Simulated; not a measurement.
# Charge states of Se_Br in SrBr₂

Se on a Br site (Se_Br) in SrBr₂ (Pnma), in a supercell of 72 atoms. The total energies were computed with PBEsol. Formation energies are given with chemical potentials of the pure elements. For Br that is the Br-rich limit. Other conditions shift all charge states alike, by an amount that depends on the compounds of Se too. The solid line is the lowest formation energy, dotted lines continue each charge state, and the slope is the charge.

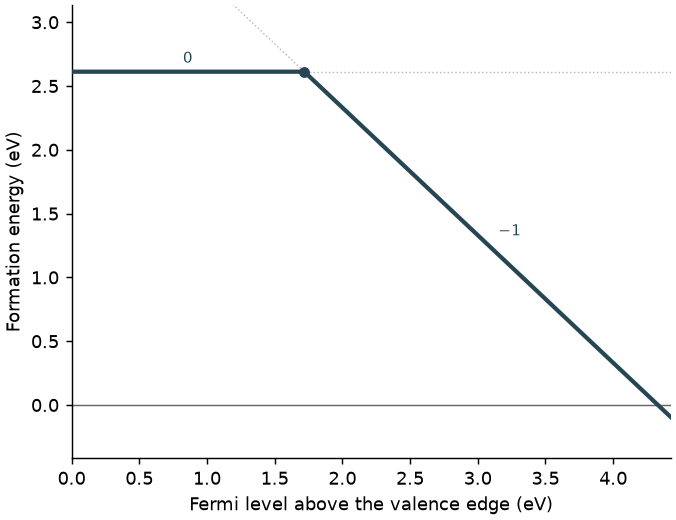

As the Fermi level rises through the gap, the lowest state goes 0 → −1. The transition level is ε(0/−1) = 1.72 eV above the valence edge. The formation energy is negative above about 4.3 eV; the crystal would take up the defect until the Fermi level leaves that range.

Charge states from 0 to −1 were run. The corrections for finite cell size reach 0.21 eV. The gap of 4.42 eV is that of PBEsol, which is as a rule too small; with a hybrid functional levels can move by an eV or more too. The chemical potential of Se is that of the pure element; where a compound with the host's elements holds it more firmly, the true limit is lower, which raises all these energies alike and leaves the levels alone. Whether SrBr₂ takes this structure at room conditions isn't tested here.

Measured cost of this study's runs, whether or not they are used above, all on 4 threads of Arm Neoverse V1, shared host:

| run | level | formula | atoms | charge | k-mesh | cutoff | wall time |
| --- | --- | --- | --- | --- | --- | --- | --- |
| relaxation of atoms | PBEsol | Sr24SeBr47 | 72 | -1 | 1×1×1 | 420 eV | 3.5 min |
| relaxation of atoms | PBEsol, spin-polarised | Sr24SeBr47 | 72 | 0 | 1×1×1 | 420 eV | 7.8 min |
| relaxation of atoms and bands | PBEsol | SrBr2 | 12 | 0 | 1×3×2 | 420 eV | 1.7 min |
| SCF, from a saved state | PBEsol | Sr24SeBr47 | 72 | -1 | 2×2×2 | 420 eV | 8.4 min |
| SCF, from a saved state | PBEsol, spin-polarised | Sr24SeBr47 | 72 | 0 | 2×2×2 | 420 eV | 13 min |
| SCF and fields at the nuclei, from a saved state | PBEsol, spin-polarised | Sr24SeBr47 | 72 | 0 | 2×2×2 | 420 eV | 13 min |
| SCF and bands | PBEsol | SrBr2 | 12 | 0 | 2×6×4 | 420 eV | 46 s |
| place-levels (post-processing) | PBEsol | Sr24SeBr47 | 72 | 0 | – | – | 0.24 s |

Each time is that of one step. Some steps read the files of earlier runs, which need not all be listed here.
